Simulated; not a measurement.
# Band structure of InSe

A single layer of InSe with a hexagonal cell, 5.3 Å from its lowest to its highest nuclei, a = 3.996 Å in the plane. The plot shows bands taken from a PBEsol calculation with spin–orbit coupling by the program (a plane-wave cutoff of 420 eV and 8 × 8 × 1 k-points). Zero is the top of the valence band.

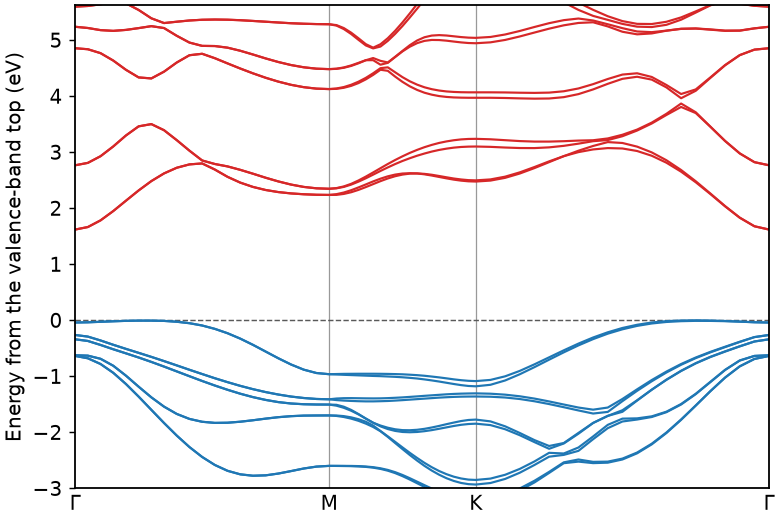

Along this path the valence-band top lies between Γ and K (about 25 % of the way from Γ) and the conduction-band bottom at Γ. That makes an indirect gap of 1.62 eV. Vertical transitions start at 1.66 eV, at Γ. Another maximum, between Γ and M (about 30 % of the way from Γ), lies only 6 meV lower. PBEsol as a rule gives too small a gap, so the measured one is probably larger.

```
point  highest filled (eV)  lowest empty (eV)  difference (eV)
    Γ                −0.04               1.62             1.66
    M                −0.96               2.24             3.20
    K                −1.08               2.48             3.56
```

Run time: 6 min on 8 threads of Arm Neoverse V2, shared host (SCF, optical response and bands, PBEsol, spin-orbit, InSe, 4 atoms, k-mesh 8×8×1, cutoff 420 eV, dense mesh 18×18×1).
